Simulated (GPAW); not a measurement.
# Band structure of MgSe

MgSe in the cubic space group F4̄3m, a = 5.938 Å. The plot shows bands taken from an LDA calculation by GPAW (a plane-wave cutoff of 450 eV). Dots are the computed points. Zero is the top of the valence band.

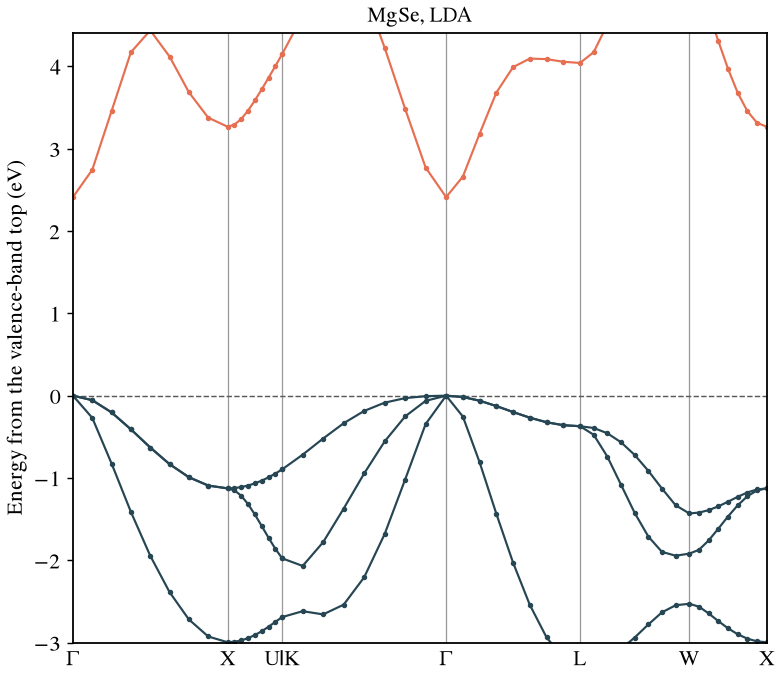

## Read from the plot

1. Where on the path is the highest filled state?
2. Where is the bottom of the conduction band?
3. Is the gap on this path direct, and how large is it?

## Answers

1. At Γ.
2. At Γ.
3. Direct, 2.41 eV.

Gaps from LDA tend to fall short of measured ones, often by a third or more. The run leaves out spin–orbit coupling, which splits some of these bands by up to a few tenths of an eV. This is not the usual form of MgSe, which has the space group Fm3̄m.

Wall times in the study that this comes from, which may hold more runs than are used here (GPAW, LDA, MgSe, 2 atoms, cutoff 450 eV), all on 4 MPI ranks of Arm Neoverse V1, shared host:

| run | k-mesh | wall time |
| --- | --- | --- |
| SCF | 8×8×8 | 5.4 s |
| bands | – | 6.8 s |

Each time is that of one step. Some steps read the files of earlier runs, which need not all be listed here.
